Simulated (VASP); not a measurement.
Si: single-point calculation

- system: Si (I4/mmm, 1 atom in the cell)
- method: Kohn-Sham DFT of a periodic cell, PBE with D3(BJ), VASP PAW PBE potentials, recommended, no spin polarisation (VASP 6.6.1)

The structure derives from a Materials Project entry. It belongs to a series of runs on one base structure; here: ratio of the length along z to the lengths across it x 0.8, volume and fractional coordinates fixed.

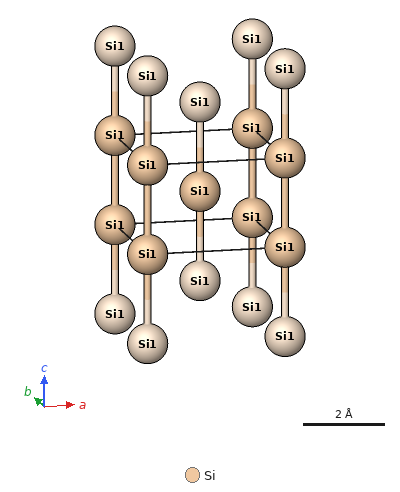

The structure as given in the input (ball-and-stick view of the cell 2 times as large as that of the calculation, set on its symmetry axes, seen slightly off an axis; neighbours outside the cell are drawn fainter; atoms are numbered from 1 in the order of the input). An atom can appear more than once, as a periodic image.

INCAR:
```
SYSTEM = Si
ALGO = Fast ; EDIFF = 1E-7
ENCUT = 520 ; GGA = PE
ISIF = 2 ; ISMEAR = 0
IVDW = 12 ; LASPH = .True.
LCHARG = .False. ; LREAL = .False.
LWAVE = .False. ; NBANDS = 8
NELM = 100 ; PREC = Accurate
SIGMA = 0.15
```

KPOINTS:
```
k-points
0
Gamma
  32 32 32
  0 0 0
```

POSCAR:
```
Si
1.0
   -1.7446199883      1.7446199883      1.1285541890
    1.7446199883     -1.7446199883      1.1285541890
    1.7446199883      1.7446199883     -1.1285541890
Si
1
Direct
    0.0000000000      0.0000000000      0.0000000000
```

Hardware: 1 thread of Intel Xeon (Granite Rapids), 192 GiB of memory available, shared host.

Launch command:
```bash
cat potpaw_PBE.64/Si/POTCAR > POTCAR
mpirun -np 1 vasp_std > vasp.out
```

OSZICAR:
```
N       E                     dE             d eps       ncg     rms          rms(c)
DAV:   1    -0.212654153669E+01   -0.21265E+01   -0.18798E+03 41912   0.385E+02
DAV:   2    -0.478023172548E+01   -0.26537E+01   -0.25454E+01 57232   0.313E+01
DAV:   3    -0.479471753772E+01   -0.14486E-01   -0.14474E-01 44336   0.245E+00
DAV:   4    -0.479473251607E+01   -0.14978E-04   -0.14977E-04 61968   0.833E-02
DAV:   5    -0.479473251765E+01   -0.15835E-08   -0.27091E-08 44552   0.684E-04    0.357E+00
RMM:   6    -0.476432734742E+01    0.30405E-01   -0.38629E-03 38357   0.353E-01    0.205E+00
RMM:   7    -0.474952712395E+01    0.14800E-01   -0.81970E-03 42381   0.530E-01    0.106E-01
RMM:   8    -0.474946000349E+01    0.67120E-04   -0.59531E-04 42234   0.179E-01    0.502E-02
RMM:   9    -0.474946193875E+01   -0.19353E-05   -0.77503E-05 44902   0.661E-02    0.469E-02
RMM:  10    -0.474946287882E+01   -0.94007E-06   -0.87959E-06 44898   0.230E-02    0.117E-02
RMM:  11    -0.474946284993E+01    0.28889E-07   -0.16366E-06 45846   0.923E-03    0.376E-03
RMM:  12    -0.474946283908E+01    0.10859E-07   -0.19041E-07 41561   0.331E-03
   1 F= -.52048609E+01 E0= -.52025942E+01  d E =-.453326E-02
```

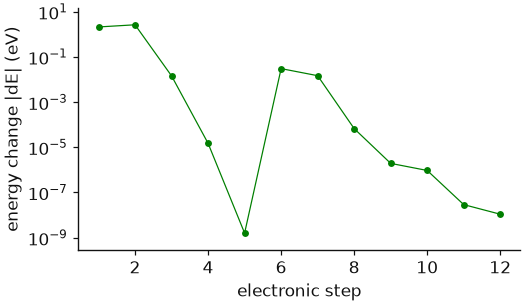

Convergence of the self-consistent field: energy change |dE| against the electronic step. It takes 12 electronic steps. The density is held fixed in the first few steps, and dE rises again when its update begins.

Parts of OUTCAR:
```
SYSTEM = Si
   EDIFF = 1E-7
   ENCUT = 520
   GGA = PE
   ISIF = 2
   ISMEAR = 0
   IVDW = 12
   LASPH = .True.
   LREAL = .False.
   NELM = 100
   PREC = Accurate
 IVDW          = 12
 VDW_S6        =  1.00000000  s6, scaling of the dipole-dipole dispersion
 VDW_S8        =  0.78750002  s8, scaling of the dipole-quadrupole dispersion
 VDW_A1        =  0.42890000  a1, scaling of the critical radii
 VDW_A2        =  4.44070005  a2, offset of the critical radii
 VDW_RADIUS    = 50.20216178  two-body interaction cutoff (in Angstroms)
 VDW_CNRADIUS  = 21.16708996  CN, coordination number cutoff (in Angstroms)

 ion  position               nearest neighbor table
   1  0.000  0.000  0.000-

  LATTYP: Found a body centered tetragonal cell.
 ALAT       =     3.4892399766
 C/A-ratio  =     0.6468767964

  Lattice vectors:

 A1 = (  -1.7446199883,   1.7446199883,   1.1285541890)
 A2 = (   1.7446199883,  -1.7446199883,   1.1285541890)
 A3 = (   1.7446199883,   1.7446199883,  -1.1285541890)

Analysis of symmetry for initial positions (statically):
=====================================================================
 Subroutine PRICEL returns:
 Original cell was already a primitive cell.

 Routine SETGRP: Setting up the symmetry group for a
 body centered tetragonal supercell.

 Subroutine GETGRP returns: Found 16 space group operations
 (whereof 16 operations were pure point group operations)
 out of a pool of 16 trial point group operations.

The static configuration has the point symmetry D_4h.

Analysis of symmetry for dynamics (positions and initial velocities):
=====================================================================
 Subroutine PRICEL returns:
 Original cell was already a primitive cell.

 Routine SETGRP: Setting up the symmetry group for a
 body centered tetragonal supercell.

 Subroutine GETGRP returns: Found 16 space group operations
 (whereof 16 operations were pure point group operations)
 out of a pool of 16 trial point group operations.

The dynamic configuration has the point symmetry D_4h.

 Subroutine INISYM returns: Found 16 space group operations
 (whereof 16 operations are pure point group operations),
 and found     1 'primitive' translations

----------------------------------------------------------------------------------------

                                     Primitive cell

  volume of cell :      13.7399

  direct lattice vectors                    reciprocal lattice vectors
    -1.744619988  1.744619988  1.128554189     0.000000000  0.286595364  0.443044742
     1.744619988 -1.744619988  1.128554189     0.286595364  0.000000000  0.443044742
     1.744619988  1.744619988 -1.128554189     0.286595364  0.286595364  0.000000000

  length of vectors
     2.713122254  2.713122254  2.713122254     0.527660446  0.527660446  0.405307050

  position of ions in fractional coordinates (direct lattice)
     0.000000000  0.000000000  0.000000000

  ion indices of the primitive-cell ions
   primitive index   ion index
                 1           1

----------------------------------------------------------------------------------------

 KPOINTS: k-points

Automatic generation of k-mesh.
 Grid dimensions read from file:
 generate k-points for:   32   32   32

 Generating k-lattice:

  Cartesian coordinates                     Fractional coordinates (reciprocal lattice)
     0.000000000  0.008956105  0.013845148     0.031250000  0.000000000  0.000000000
     0.008956105  0.000000000  0.013845148     0.000000000  0.031250000  0.000000000
     0.008956105  0.008956105  0.000000000     0.000000000  0.000000000  0.031250000

  Length of vectors
     0.016489389  0.016489389  0.012665845

  Shift w.r.t. Gamma in fractional coordinates (k-lattice)
     0.000000000  0.000000000  0.000000000

 Subroutine IBZKPT returns following result:
 ===========================================

 Found   2393 irreducible k-points:

 Following reciprocal coordinates:
            Coordinates               Weight
  0.000000  0.000000  0.000000      1.000000
  0.031250  0.000000  0.000000      8.000000
  0.062500  0.000000  0.000000      8.000000
  0.093750 -0.000000  0.000000      8.000000
  0.125000  0.000000  0.000000      8.000000
  0.156250  0.000000 -0.000000      8.000000
  0.187500 -0.000000  0.000000      8.000000
  0.218750  0.000000  0.000000      8.000000
  0.250000  0.000000  0.000000      8.000000
  0.281250 -0.000000  0.000000      8.000000
  0.312500  0.000000 -0.000000      8.000000
  0.343750  0.000000 -0.000000      8.000000
  0.375000 -0.000000  0.000000      8.000000
  0.406250 -0.000000  0.000000      8.000000
  0.437500  0.000000  0.000000      8.000000
  0.468750 -0.000000  0.000000      8.000000
  0.500000  0.000000  0.000000      4.000000
  0.031250  0.031250  0.000000      8.000000
  0.062500  0.031250  0.000000     16.000000
  0.093750  0.031250  0.000000     16.000000
  0.125000  0.031250 -0.000000     16.000000
  0.156250  0.031250  0.000000     16.000000
  0.187500  0.031250  0.000000     16.000000
  0.218750  0.031250  0.000000     16.000000
 [... further k-points ...]
   k-points           NKPTS =   2393   k-points in BZ     NKDIM =   2393   number of bands    NBANDS=      8
   number of dos      NEDOS =    301   number of ions     NIONS =      1
   total plane-waves  NPLWV =   8000
   dimension x,y,z NGX =    20 NGY =   20 NGZ =   20
   dimension x,y,z NGXF=    40 NGYF=   40 NGZF=   40
   ions per type =               1
   NGX,Y,Z   is equivalent  to a cutoff of  12.25, 12.25, 12.25 a.u.
   NGXF,Y,Z  is equivalent  to a cutoff of  24.51, 24.51, 24.51 a.u.
 SYSTEM =  Si
   PREC   = accura    normal or accurate (medium, high low for compatibility)
   ISTART =      0    job   : 0-new  1-cont  2-samecut
   ICHARG =      2    charge: 1-file 2-atom 10-const
   ISPIN  =      1    spin polarized calculation?
   LNONCOLLINEAR =      F non collinear calculations
   LSORBIT =      F    spin-orbit coupling
   LASPH  =      T    aspherical Exc in radial PAW
   ENCUT  =  520.0 eV  38.22 Ry    6.18 a.u.   5.04  5.04  5.04*2*pi/ulx,y,z
   NELM   =    100;   NELMIN=  2; NELMDL= -5     # of ELM steps
   EDIFF  = 0.1E-06   stopping-criterion for ELM
   LREAL  =      F    real-space projection
   EDIFFG = 0.1E-05   stopping-criterion for IOM
   NSW    =      0    number of steps for IOM
   IBRION =     -1    ionic relax: 0-MD 1-quasi-New 2-CG
   NFREE  =      0    steps in history (QN), initial steepest desc. (CG)
   ISIF   =      2    stress and relaxation
   ISYM   =      2    0-nonsym 1-usesym 2-fastsym
   POTIM  = 0.5000    time-step for ionic-motion
   TEBEG  =    0.0;   TEEND  =   0.0 temperature during run
   PSTRESS=    0.0 pullay stress
   NELECT =       4.0000    total number of electrons
   NUPDOWN=      -1.0000    fix difference up-down
   EMIN   =  10.00;   EMAX   =-10.00  energy-range for DOS
   EFERMI =   0.00;   METHOD = LEGACY
   ISMEAR =     0;   SIGMA  =   0.15  broadening in eV -4-tet -1-fermi 0-gaus
   EFERMI_NEDOS =   21; number of points for ismear=-14 and -15
   IALGO  =     68    algorithm
   IMIX   =      4    mixing-type and parameters
     AMIX     =   0.40;   BMIX     =  1.00
     AMIX_MAG =   1.60;   BMIX_MAG =  1.00
  volume/ion in A,a.u.               =      13.74        92.72
  Fermi-wavevector in a.u.,A,eV,Ry     =   1.085009  2.050370 16.017393  1.177245
  Thomas-Fermi vector in A             =   2.221113
   LORBIT       =      0    0 simple, 1 ext, 2 COOP (PROOUT), +10 PAW based schemes
   GGA     = PE    functional components
   LHFCALC =     F    Hartree Fock is set to
   AEXX    =    0.0000 exact exchange contribution
   IVDW    =    12    specifies the selected vdW correction
   LEPSILON=     F    determine dielectric tensor
   LRPA    =     F    only Hartree local field effects (RPA)
 non-spin polarized calculation
 RMM-DIIS sequential band-by-band and
 Gauss-broadening in eV      SIGMA  =   0.15
  energy-cutoff  :      520.00
  volume of cell :       13.74
 maximum number of plane-waves:       392
   NGX = 11   NGY = 11   NGZ = 11

 number of electron       4.0000000 magnetization

 Free energy of the ion-electron system (eV)
  ---------------------------------------------------
  ext. energy  EPLUGINS =         0.00000000
  ---------------------------------------------------
  free energy    TOTEN  =        -4.74946284 eV

  energy without entropy =       -4.74492958  energy(sigma->0) =       -4.74719621

 E-fermi :  10.7243     XC(G=0): -11.3296     alpha+bet :-17.4561

 val. band max:       10.7231246121   @ k =  -0.4688   0.5000   0.3125
 cond. band min:      10.7246652217   @ k =  -0.1875  -0.4687   0.1562
 fundamental gap:      0.0015406097
 Fermi energy:        10.7243049845

 k-point     1 :       0.0000    0.0000    0.0000
  band No.  band energies     occupation
      1      -4.2603      2.00000
      2      17.6343      0.00000
      3      17.7183      0.00000
      4      17.7183      0.00000
      5      20.2979      0.00000
      6      29.7557      0.00000
      7      31.1822      0.00000
      8      31.1822      0.00000

 k-point     2 :       0.0312    0.0000    0.0000
  band No.  band energies     occupation
      1      -4.2211      2.00000
      2      17.0325      0.00000
      3      17.6145      0.00000
      4      18.3896      0.00000
      5      20.4087      0.00000
      6      29.5124      0.00000
      7      30.7226      0.00000
      8      30.8057      0.00000

 k-point     3 :       0.0625    0.0000    0.0000
  band No.  band energies     occupation
      1      -4.1034      2.00000
      2      16.4611      0.00000
      3      17.3556      0.00000
      4      19.1687      0.00000
      5      20.6702      0.00000
      6      28.7338      0.00000
      7      29.6792      0.00000
      8      30.1162      0.00000

 k-point     4 :       0.0938   -0.0000    0.0000
  band No.  band energies     occupation
      1      -3.9074      2.00000
      2      15.9605      0.00000
      3      17.0284      0.00000
      4      20.0127      0.00000
      5      20.9311      0.00000
      6      27.5698      0.00000
      7      28.4443      0.00000
      8      29.5238      0.00000

 k-point     5 :       0.1250    0.0000    0.0000
  band No.  band energies     occupation
      1      -3.6335      2.00000
      2      15.5314      0.00000
      3      16.6884      0.00000
      4      20.9144      0.00000
      5      21.0020      0.00000
      6      26.3862      0.00000
      7      27.1833      0.00000
      8      29.0494      0.00000

 [... the levels of 18 k-points are left out ...]

 k-point    24 :       0.2188    0.0312    0.0000
  band No.  band energies     occupation
      1      -1.9265      2.00000
      2      14.7407      0.00000
      3      16.0324      0.00000
      4      17.9976      0.00000
      5      21.8318      0.00000
      6      23.2398      0.00000
      7      24.9078      0.00000
      8      28.7822      0.00000

 [... further k-points ...]

------------------------ aborting loop because EDIFF is reached ----------------------------------------

 Edisp (eV)   -0.45540

 E8    (eV) :    -0.1873

  FORCE on cell =-STRESS in cart. coord.  units (eV):
  Direction    XX          YY          ZZ          XY          YZ          ZX
  --------------------------------------------------------------------------------------
  -------------------------------------------------------------------------------------
  Total      -0.31637    -0.31637     2.93072     0.00000     0.00000     0.00000
  in kB     -36.89150   -36.89150   341.74439     0.00000     0.00000     0.00000
  external pressure =       89.32 kB  Pullay stress =        0.00 kB

 VOLUME and BASIS-vectors are now :
 -----------------------------------------------------------------------------
  energy-cutoff  :      520.00
  volume of cell :       13.74
      direct lattice vectors                 reciprocal lattice vectors
    -1.744619988  1.744619988  1.128554189     0.000000000  0.286595364  0.443044742
     1.744619988 -1.744619988  1.128554189     0.286595364  0.000000000  0.443044742
     1.744619988  1.744619988 -1.128554189     0.286595364  0.286595364  0.000000000

 POSITION                                       TOTAL-FORCE (eV/Angst)
 -----------------------------------------------------------------------------------
      0.00000      0.00000      0.00000        -0.000000     -0.000000      0.000000
 -----------------------------------------------------------------------------------
    total drift:                                0.000000      0.000000      0.000000

  FREE ENERGIE OF THE ION-ELECTRON SYSTEM (eV)
  ---------------------------------------------------
  free  energy   TOTEN  =        -5.2048608575 eV

  energy  without entropy=       -5.2003276016  energy(sigma->0) =       -5.20259423
```

CONTCAR:
```
Si
   1.00000000000000
    -1.7446199883000000    1.7446199883000000    1.1285541889999999
     1.7446199883000000   -1.7446199883000000    1.1285541889999999
     1.7446199883000000    1.7446199883000000   -1.1285541889999999
  Si
     1
Direct
     0.0000000000000000    0.0000000000000000    0.0000000000000000

  0.00000000E+00  0.00000000E+00  0.00000000E+00
```

Key numbers:

| quantity | value |
| --- | --- |
| outcome | converged |
| space group (tolerance 0.01 Å) | I4/mmm (139) |
| electrons treated | 4 |
| free energy | −5.2049 eV |
| dispersion energy | −0.4554 eV |
| gap on the k-point mesh | none (metallic) |
| pressure | 8.93 GPa |
| largest force (length of the vector) | under 0.001 eV/Å |
| wall time | 97 s |
| peak memory | 0.34 GiB |
